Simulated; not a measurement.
# PbO: energy and stress against strain, part 2 of 2

This session takes PbO and sets out to strain the cell along the Voigt pattern (1, -1, 0, 0, 0, 0).

DFT LDA, scalar-relativistic, plane waves, PAW. Earlier steps stand in the parts before.

### 6 Point ε = -0.0200

File input.yaml:

```yaml
crystal:
  lattice:
    - [3.894912, 0.0, 0.0]
    - [0.0, 4.053888, 0.0]
    - [0.0, 0.0, 5.022]
  atoms:
    - { symbol: Pb, position: [0.0, 0.5, 0.2351] }
    - { symbol: Pb, position: [0.5, 0.0, 0.7649] }
    - { symbol: O, position: [0.0, 0.0, 0.0] }
    - { symbol: O, position: [0.5, 0.5, 0.0] }
basis:
  ecutwfc: 420
kpoints:
  mp_grid: { grid: [8, 8, 6] }
hamiltonian:
  xc: lda
scf:
  occupations: { method: gaussian, width: 0.05 }
output:
  forces: true
  stress: true
  eigenvalues: true
```

Standard output:

```text
Warning: RAYON_NUM_THREADS=1 ignored (pool sized by the plan → 1); use --threads N
Engine: dft, aarch64-unknown-linux-gnu
Pseudopotentials: kind: paw
Pseudopotential: Pb, paw, valence charge 14, recommended cutoff 420 eV (normal), Pb.paw
Pseudopotential: O, paw, valence charge 6, recommended cutoff 420 eV (normal), O.paw
Functional definition: SPW92
  exchange = slater_x
  correlation = pw_c
Crystal: 4 atoms, lattice volume = 79.295 Å³
Basis set: ecut = 420 eV, 1577 PW (Γ)
Bands: 24, of which v1, the nominal top of the filled ones, is band 20 counted from 1 (19 counted from 0)
Symmetry: 8 space group operations
Space group: Pmmn (ITA 59), of the structure as read, at distance tolerance 4.3e-5 Å
k-points: 100 of 384
Non-local potential: Pb, projectors of the file, l = 0: 2, l = 1: 2, l = 2: 2, l = 3: 2
Non-local potential: O, projectors of the file, l = 0: 2, l = 1: 2, l = 2: 1
PAW form: soft (Blöchl's): semilocal exchange-correlation on the pseudo side does not see the compensation charge
PAW frozen core: Pb, regenerated for the run's functional, and the local potential with it (the file was generated under x = pbe(κ = 0.804, μ = 0.2195149727645171), c = pbe(β = 0.06672455060314922))
PAW frozen core: O, regenerated for the run's functional, and the local potential with it (the file was generated under x = pbe(κ = 0.804, μ = 0.2195149727645171), c = pbe(β = 0.06672455060314922))
PAW one-centre angular grid: Pb, 590 points (default); XC on 64 Gauss nodes
PAW one-centre angular grid: O, 110 points (default); XC on 64 Gauss nodes
Initial density: superposition of atomic densities (neutral atoms: chi_scale 0, normalization atom), corrected by the library's trained network
Initial wavefunctions: pseudopotential atomic-orbital guess
Functional: x = slater, c = lda
SCF iter   1: F=—  HF=-24314.581183 eV  |F-HF|=—  |Δ(HF+E_count)|=         —  Δρ=1.43e-2  dr2=1.64e-1  ethr=1.77e-3  ⟨swp⟩=6.2  Hψ=10924  notcnv=0
preconditioner: auto → Resta (q_TF=auto, 2.434 Å⁻¹)  ε∞=4.0  [insulator: Δε(μ)=1.025 eV  Ē_g=15.147 eV  σ=0.050 eV  W_gap=1.00  n_scr=18 (ndim 8)  ℏωp=26.4 eV  f_vac=0.037  D(μ)=0.00/eV (n_scr^D=0)  ε∞_Penn≈4.0]
SCF iter   2: F=—  HF=-24314.553965 eV  |F-HF|=—  |Δ(HF+E_count)|=   2.72e-2  Δρ=6.89e-3  dr2=2.80e-2  ethr=4.11e-4  ⟨swp⟩=2.5  Hψ=4251  notcnv=0
SCF iter   3: F=—  HF=-24314.547945 eV  |F-HF|=—  |Δ(HF+E_count)|=   6.02e-3  Δρ=1.81e-3  dr2=1.63e-3  ethr=6.99e-5  ⟨swp⟩=2.0  Hψ=3404  notcnv=0
SCF iter   4: F=—  HF=-24314.547359 eV  |F-HF|=—  |Δ(HF+E_count)|=   5.86e-4  Δρ=2.97e-4  dr2=7.05e-5  ethr=4.07e-6  ⟨swp⟩=2.2  Hψ=3855  notcnv=0
SCF iter   5: F=—  HF=-24314.547354 eV  |F-HF|=—  |Δ(HF+E_count)|=   4.37e-6  Δρ=5.01e-5  dr2=3.42e-6  ethr=1.76e-7  ⟨swp⟩=2.0  Hψ=3181  notcnv=0
SCF iter   6: F=—  HF=-24314.547354 eV  |F-HF|=—  |Δ(HF+E_count)|=   6.02e-9  Δρ=1.95e-5  dr2=5.63e-7  ethr=8.56e-9  ⟨swp⟩=1.9  Hψ=2934  notcnv=0
SCF iter   7: F=-24314.547354 eV  HF=-24314.547354 eV  |F-HF|=1.27e-9  |Δ(HF+E_count)|=   2.15e-8  Δρ=2.81e-6  dr2=5.75e-9  ethr=2.50e-10  ⟨swp⟩=6.9  Hψ=11636  notcnv=0
SCF 1 converged in 7 iterations: F = -24314.547354 eV  dr2 = 5.75e-9
SCF converged after 7 iterations
Free energy (F): -24314.547354 eV
Harris-Foulkes:  -24314.547354 eV  (|F-HF|=1.27e-9)
Internal energy: -24314.547354 eV  (E = F + TS)
E sigma→0 (E₀):  -24314.547354 eV
Fermi energy:    8.773144 eV
--- Per-component energies (eV) ---
  E_band       = -115.620185
  E_kinetic    = 926.876197
  E_local      = -3134.616424  (includes V_loc(G=0)·N_el)
  E_nonlocal   = 810.180912
  E_hartree    = 1241.823059
  E_xc         = -582.462657
  E_vxc        = -452.594005  (∫ρ·V_xc dr)
  E_paw        = -20500.969346  (= ΣΔE_a)
  E_vpaw       = -749.120064  (= ΣTr[D̂ρ^β])
  E_aug_tail   = 0.004909  (compensation charges beyond the density's cutoff)
  E_ewald      = -3075.422420
  E_core_change = 0.038416  (= ΣΔE_core)
  E_smearing   = -0.000000  (= −TS)
  E_closure    = 0.000000  (closes the sum)
  Σ components = -24314.547354   (vs F -24314.547354, Δ=0.00e0)
--- Forces (eV/Å), atoms counted from 1 ---
  atom   1  Pb     0.00000000     0.00000000    -0.13332633
  atom   2  Pb    -0.00000000    -0.00000000     0.13332633
  atom   3  O      0.00000000     0.00000000     0.29155955
  atom   4  O     -0.00000000    -0.00000000    -0.29155955
  max |Σ_I F_I| component: 0.00e0 eV/Å
--- Stress (GPa, compression-positive) ---
       -0.474425       0.000000      -0.000000
        0.000000      -3.217302      -0.000000
       -0.000000      -0.000000      -1.349997
  P = ⅓ Tr σ = -1.6806 GPa (-16.806 kbar)
--- Band table (eV; the first three rows and the last of 100) ---
  k-point 0: bands = ["-10.0539", "-9.5174", "-7.7416", "-7.7366", "-7.6656", "-7.6560", "-7.5647", "-7.5119", "-7.4855", "-7.4842", "-7.4601", "-5.9978", "0.8813", "1.5202", "3.7226", "3.9121", "6.3741", "6.4451", "6.5530", "8.1439", "10.4867", "13.4729", "13.5132", "14.1242"]
  k-point 1: bands = ["-10.0474", "-9.5133", "-7.7314", "-7.7252", "-7.6646", "-7.6541", "-7.5591", "-7.5243", "-7.4982", "-7.4892", "-7.4658", "-5.9945", "0.2551", "2.3176", "3.7633", "3.9490", "6.3680", "6.4358", "6.5471", "8.0064", "10.2558", "12.7740", "13.3541", "13.4432"]
  k-point 2: bands = ["-10.0343", "-9.5050", "-7.7062", "-7.6967", "-7.6806", "-7.6298", "-7.5540", "-7.5450", "-7.5317", "-7.4987", "-7.4800", "-5.9879", "-0.3168", "3.3141", "3.8472", "4.0245", "6.3537", "6.4211", "6.5339", "7.5632", "10.0192", "12.0522", "12.7250", "12.7596"]
  k-point 99: bands = ["-9.6732", "-9.6732", "-7.5978", "-7.5978", "-7.5560", "-7.5560", "-7.5442", "-7.5442", "-7.5032", "-7.5032", "-6.5419", "-6.5419", "-0.1281", "-0.1281", "4.2186", "4.2186", "5.9238", "5.9238", "7.0942", "7.0942", "11.6191", "11.6191", "12.8236", "12.8236"]
```

Wall time 10 s (1 thread of an Arm CPU, shared host); peak memory 0.41 GiB.

### 7 ε = 0.0100

input.yaml: that of step 6 with these lines changed.

```diff
@@ -2,4 +2,4 @@
   lattice:
-    - [3.894912, 0.0, 0.0]
-    - [0.0, 4.053888, 0.0]
+    - [4.014144, 0.0, 0.0]
+    - [0.0, 3.934656, 0.0]
     - [0.0, 0.0, 5.022]
```

Standard output:

```text
[... 32 lines left out ...]
SCF 1 converged in 7 iterations: F = -24314.557288 eV  dr2 = 5.74e-9
SCF converged after 7 iterations
Free energy (F): -24314.557288 eV
Harris-Foulkes:  -24314.557288 eV  (|F-HF|=1.14e-9)
Internal energy: -24314.557288 eV  (E = F + TS)
E sigma→0 (E₀):  -24314.557288 eV
Fermi energy:    8.763188 eV
--- Per-component energies (eV) ---
  E_band       = -115.674083
  E_kinetic    = 926.780060
  E_local      = -3133.847645  (includes V_loc(G=0)·N_el)
  E_nonlocal   = 810.166873
  E_hartree    = 1241.432964
  E_xc         = -582.446653
  E_vxc        = -452.572877  (∫ρ·V_xc dr)
  E_paw        = -20500.937319  (= ΣΔE_a)
  E_vpaw       = -749.073572  (= ΣTr[D̂ρ^β])
  E_aug_tail   = 0.004907  (compensation charges beyond the density's cutoff)
  E_ewald      = -3075.748891
  E_core_change = 0.038416  (= ΣΔE_core)
  E_smearing   = -0.000000  (= −TS)
  E_closure    = -0.000000  (closes the sum)
  Σ components = -24314.557288   (vs F -24314.557288, Δ=0.00e0)
--- Forces (eV/Å), atoms counted from 1 ---
  atom   1  Pb     0.00000000     0.00000000    -0.15985076
  atom   2  Pb    -0.00000000    -0.00000000     0.15985076
  atom   3  O      0.00000000    -0.00000000    -0.14527947
  atom   4  O     -0.00000000     0.00000000     0.14527947
  max |Σ_I F_I| component: 2.78e-17 eV/Å
--- Stress (GPa, compression-positive) ---
       -2.648126       0.000000      -0.000000
        0.000000      -1.283004       0.000000
       -0.000000       0.000000      -1.477384
  P = ⅓ Tr σ = -1.8028 GPa (-18.028 kbar)
--- Band table (eV; the first three rows and the last of 100) ---
  k-point 0: bands = ["-10.0449", "-9.5096", "-7.7426", "-7.7402", "-7.6685", "-7.6614", "-7.5678", "-7.5071", "-7.4934", "-7.4882", "-7.4630", "-5.9976", "0.8766", "1.5177", "3.7678", "3.8623", "6.4169", "6.4470", "6.5066", "8.1397", "10.4740", "13.4681", "13.6551", "13.9603"]
  k-point 1: bands = ["-10.0384", "-9.5055", "-7.7321", "-7.7290", "-7.6697", "-7.6574", "-7.5622", "-7.5200", "-7.5070", "-7.4919", "-7.4687", "-5.9943", "0.2504", "2.3159", "3.8073", "3.8999", "6.4105", "6.4368", "6.5008", "8.0015", "10.2423", "12.9306", "13.2650", "13.3531"]
  k-point 2: bands = ["-10.0253", "-9.4971", "-7.7061", "-7.7014", "-7.6861", "-7.6328", "-7.5506", "-7.5481", "-7.5395", "-7.5014", "-7.4829", "-5.9877", "-0.3217", "3.3157", "3.8894", "3.9779", "6.3965", "6.4186", "6.4868", "7.5583", "10.0042", "12.2185", "12.5720", "12.7241"]
  k-point 99: bands = ["-9.6641", "-9.6641", "-7.5997", "-7.5997", "-7.5588", "-7.5588", "-7.5438", "-7.5438", "-7.5100", "-7.5100", "-6.5517", "-6.5517", "-0.1284", "-0.1284", "4.2193", "4.2193", "5.9175", "5.9175", "7.0987", "7.0987", "11.6153", "11.6153", "12.8229", "12.8229"]
```

Wall time 10 s (1 thread of an Arm CPU, shared host); peak memory 0.4 GiB.

### 8 The scan collected

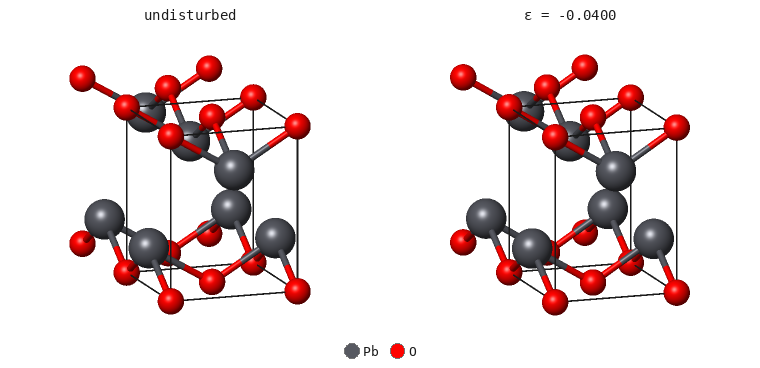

The undisturbed cell and the costliest point of the scan, at one scale, with neighbouring cells.

The scan, with free energies counted from the undisturbed cell:

| ε | ΔE (meV/atom) | stress on the pattern (GPa) | pressure (GPa) | gap on the mesh (eV) |
| --- | --- | --- | --- | --- |
| -0.0400 | 13.3 | -5.59 | -1.2 | 1.18 |
| -0.0200 | 3.3 | -2.74 | -1.7 | 1.19 |
| 0.0000 | 0.0 | 0.00 | -1.8 | 1.20 |
| 0.0100 | 0.8 | 1.37 | -1.8 | 1.19 |
| 0.0300 | 7.4 | 4.15 | -1.5 | 1.18 |

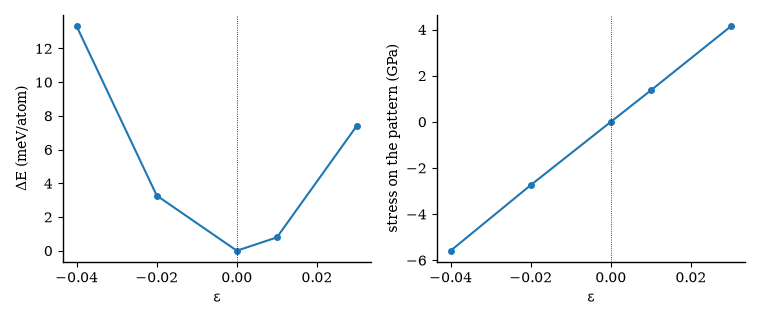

ΔE and stress on the pattern along the scan.

### 9 Outcome

What follows sums up all 2 parts.

```
                                                              quantity    value
slope of the stress at ε = 0, from the points at -0.0200, 0 and 0.0100  137 GPa
```

What this shows: The slope of the stress at zero strain, 137 GPa, estimates C11 + C22 − 2 C12 with clamped ions in this Cartesian frame; letting the atoms relax could not make it stiffer. The reference stands under -1.8 GPa, so this is no zero-stress constant. No sampled point lies below the undisturbed cell. The gap on the mesh stays between 1.18 and 1.20 eV. Spin-orbit coupling is left out, which matters for the bands of Pb.
